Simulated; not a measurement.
# Electron–phonon coupling in LaRhSi₃

LaRhSi₃, tetragonal, space group I4mm (No. 107), a = 4.239 Å and c = 9.793 Å. Computed with PBEsol: phonons by linear response on 4 × 4 × 4 wavevectors and couplings interpolated to a 20 × 20 × 20 mesh, at the computed lattice constants.

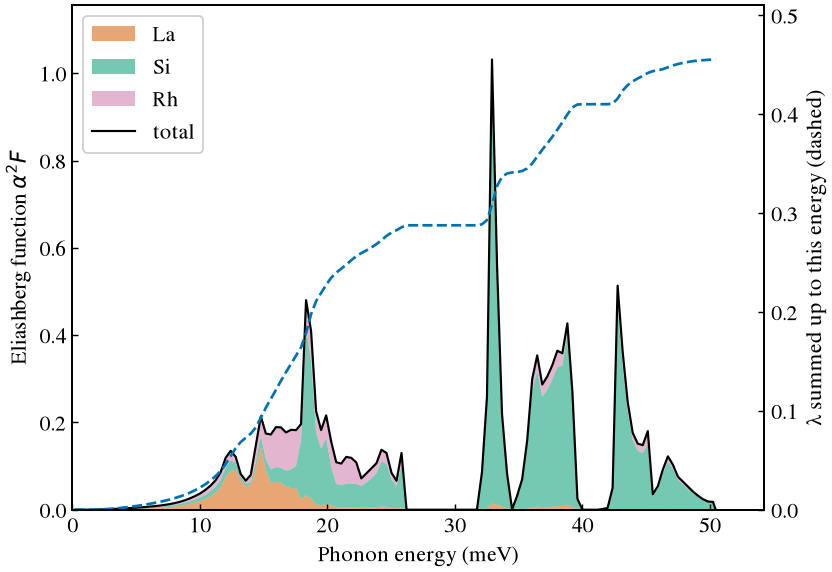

α²F counts the phonons at each energy, weighted by how strongly they scatter electrons at the Fermi level; λ is twice the integral of α²F(ω)/ω. The dashed line ends at λ = 0.46. Half of it comes from phonons under 19.9 meV, although α²F peaks at 32.9 meV: each phonon counts with one over its energy. Si accounts for 60 % of λ. The logarithmic mean of the phonon energies, weighted by the coupling, is 21.8 meV. Halving the mesh of the coupling within this run changes λ by 4 %, so it is settled no better than that.

The run (DFPT phonons and electron-phonon coupling, PBEsol, LaSi3Rh, 5 atoms, k-mesh 12×12×12, cutoff 420 eV, q-mesh 4×4×4, dense mesh 20×20×20) took 5.4 min on 1 × NVIDIA GB200 (shared by up to 2 runs) with 16 threads of Arm Neoverse V2, shared host.
